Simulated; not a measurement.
**A series of single points on MgBr₂**

System: MgBr₂ (P1, 3 atoms in the cell).
Method: DFT PBEsol, scalar-relativistic, plane waves, PAW, no spin polarisation.

The 6 runs differ only in the geometry, by a shift of atoms along one path in a fixed cell. The shift s is measured from run 4: Br3 moves along the Cartesian direction (0.58, 0.58, 0.58), and Br2 with it in fixed proportion. The structure derives from an entry of the Crystallography Open Database.

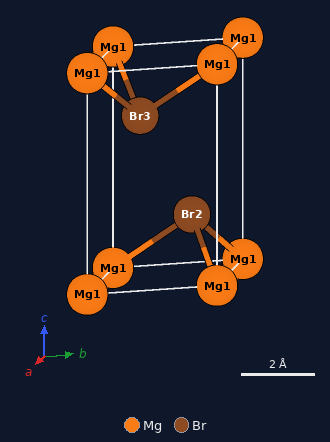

Figure 1. The structure of run 4 (ball-and-stick view of the cell of the calculation, seen slightly off an axis; atoms are numbered from 1 in the order of the input). An atom can appear more than once, as a periodic image.

## Input of run 4
```yaml
crystal:
  lattice:
    - [3.8100013907, 0.0, 0.0]
    - [-1.9050006953, 3.2995579928, 0.0]
    - [0.0, 0.0, 6.26]
  atoms:
    - { symbol: Mg, position: [0.0, 0.0, 0.0] }
    - { symbol: Br, position: [0.3482723634, 0.6776027957, 0.2557642798] }
    - { symbol: Br, position: [0.6816056967, 0.3442694623, 0.7557642798] }
basis:
  ecutwfc: 420
kpoints:
  mp_grid: { grid: [6, 6, 4] }
hamiltonian:
  xc: pbesol
scf:
  occupations: { method: gaussian, width: 0.05 }
output:
  forces: true
  stress: true
  eigenvalues: true
```

Command:
```bash
dft run input.yaml --threads 1 --pin off --max-ram 2560MiB --backend cpu --events-out ev --progress --plain --runs-dir out
```

Lattice vectors (Å) and fractional positions of run 4:
```
   3.810001    0.000000    0.000000
  -1.905001    3.299558    0.000000
   0.000000    0.000000    6.260000
Mg  0.000000  0.000000  0.000000
Br  0.348272  0.677603  0.255764
Br  0.681606  0.344269  0.755764
```

Run 3 differs from it as follows:
```diff
-    - { symbol: Br, position: [0.3482723634, 0.6776027957, 0.2557642798] }
-    - { symbol: Br, position: [0.6816056967, 0.3442694623, 0.7557642798] }
+    - { symbol: Br, position: [0.3363211393, 0.6688538925, 0.251152856] }
+    - { symbol: Br, position: [0.6696544727, 0.3355205591, 0.751152856] }
```

## Results, with one run withheld

```tsv
run	shift s of Br3 (Å)	free energy per atom, from the lowest run given (meV)	pressure (GPa)	gap on the mesh (eV)	force along the path (eV/Å)
1	−0.1625	5.04	−0.80	4.05	0.405
2	−0.1125	0.00	−0.89	4.11	0.201
3	−0.0500	?	?	?	?
4	0.0000	0.94	−0.87	4.11	−0.252
5	0.0125	2.10	−0.85	4.10	−0.303
6	0.0250	3.46	−0.83	4.08	−0.353
```

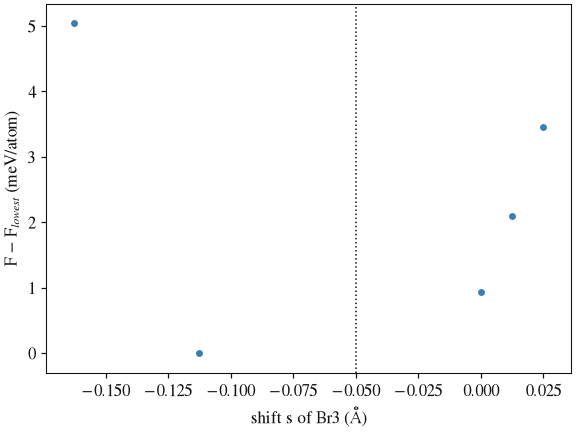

Figure 2. Free energy per atom of the runs given; the dotted line marks run 3.

Estimate the energy of run 3 from the others.

A cubic polynomial in the coordinate, fitted to the 5 runs given, misses them by under 0.01 meV per atom. With x = s + 0.0475, it reads F = −1.5305 + 20.131 x + 671.97 x² + 0.84111 x³ (meV per atom). At run 3 it gives −1.58 meV per atom, and the run itself gives −1.57. The slope of the fit gives a force −dF/ds of −0.050 eV/Å along the path (summed over the atoms that move), and the printed forces give −0.050 eV/Å. The fit has its minimum at s = −0.0625 Å. The gap on the mesh lies between 4.05 eV (run 1) and 4.12 eV (run 3); run 3 has 4.12 eV. These are gaps of this functional on this mesh, which can miss the band edges; they aren't the measured gap.

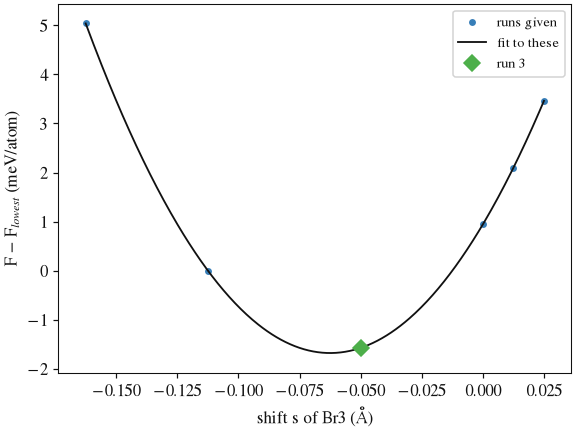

Figure 3. The fit and the withheld run.

## Output, shortened to warnings, some set-up lines, iterations and results (run 3)
```
Basis set: ecut = 420 eV, 1521 PW (Γ), exchange–correlation on 54×54×90 points (8 copies of the dense FFT grid, shifted against one another)
Symmetry: 1 space group operations
k-points: 76 of 144 (time reversal used)
Initial density: superposition of atomic densities (neutral atoms: chi_scale 0, normalization atom), corrected by the library's trained network
[...]
SCF iter   1: F=—  HF=-7389.487012 eV  |F-HF|=—  |Δ(HF+E_count)|=         —  Δρ=2.04e-3  dr2=3.83e-3  ethr=1.77e-3  ⟨swp⟩=7.6  Hψ=7080  notcnv=0
SCF iter   2: F=—  HF=-7389.485918 eV  |F-HF|=—  |Δ(HF+E_count)|=   1.09e-3  Δρ=1.05e-3  dr2=1.08e-3  ethr=1.60e-5  ⟨swp⟩=2.7  Hψ=2790  notcnv=0
SCF iter   3: F=—  HF=-7389.485850 eV  |F-HF|=—  |Δ(HF+E_count)|=   6.87e-5  Δρ=2.36e-4  dr2=3.22e-5  ethr=4.50e-6  ⟨swp⟩=2.0  Hψ=1759  notcnv=0
SCF iter   4: F=—  HF=-7389.485850 eV  |F-HF|=—  |Δ(HF+E_count)|=   5.32e-8  Δρ=7.36e-5  dr2=4.93e-6  ethr=1.34e-7  ⟨swp⟩=2.2  Hψ=1735  notcnv=0
SCF iter   5: F=—  HF=-7389.485854 eV  |F-HF|=—  |Δ(HF+E_count)|=   4.11e-6  Δρ=1.13e-5  dr2=1.82e-7  ethr=2.05e-8  ⟨swp⟩=2.0  Hψ=1765  notcnv=0
SCF iter   6: F=-7389.485854 eV  HF=-7389.485854 eV  |F-HF|=2.47e-8  |Δ(HF+E_count)|=   2.77e-7  Δρ=3.58e-6  dr2=1.37e-8  ethr=4.17e-10  ⟨swp⟩=6.8  Hψ=6123  notcnv=0
SCF 1 converged in 6 iterations: F = -7389.485854 eV  dr2 = 1.37e-8
SCF converged after 6 iterations
Free energy (F): -7389.485854 eV
Harris-Foulkes:  -7389.485854 eV  (|F-HF|=2.47e-8)
Internal energy: -7389.485854 eV  (E = F + TS)
E sigma→0 (E₀):  -7389.485854 eV
Fermi energy:    4.844130 eV
--- Per-component energies (eV) ---
  E_band       = -398.726035
  E_kinetic    = 343.346331
  E_local      = -2330.609171  (includes V_loc(G=0)·N_el)
  E_nonlocal   = 237.271125
  E_hartree    = 824.074491
  E_xc         = -552.358277
  E_vxc        = -245.697373  (∫ρ·V_xc dr)
  E_paw        = -4687.490073  (= ΣΔE_a)
  E_vpaw       = -51.186090  (= ΣTr[D̂ρ^β])
  E_aug_tail   = -0.000007  (compensation charges beyond the density's cutoff)
  E_ewald      = -1223.963677
  E_core_change = 0.243403  (= ΣΔE_core)
  E_smearing   = -0.000000  (= −TS)
  E_closure    = -0.000000  (closes the sum)
  Σ components = -7389.485854   (vs F -7389.485854, Δ=0.00e0)
--- Forces (eV/Å), atoms counted from 1 ---
  atom   1  Mg     0.01937284     0.01938372     0.04825171
  atom   2  Br    -0.00961751    -0.00940624    -0.42388092
  atom   3  Br    -0.00975582    -0.00997806     0.37562803
  max |Σ_I F_I| component: 1.17e-6 eV/Å
--- Stress (GPa, compression-positive) ---
       -0.617762      -0.000905       0.000156
       -0.000905      -0.614935       0.001542
        0.000156       0.001542      -1.534392
  P = ⅓ Tr σ = -0.9224 GPa (-9.224 kbar)
```

Time and hardware: 6 timed runs behind this (PBEsol single point; inputs of 3 atoms) took 9.5 to 11 s of wall time each (median 10 s), on one thread of Arm Neoverse V1. The hosts were shared, so the times are rough. The program was a development build.
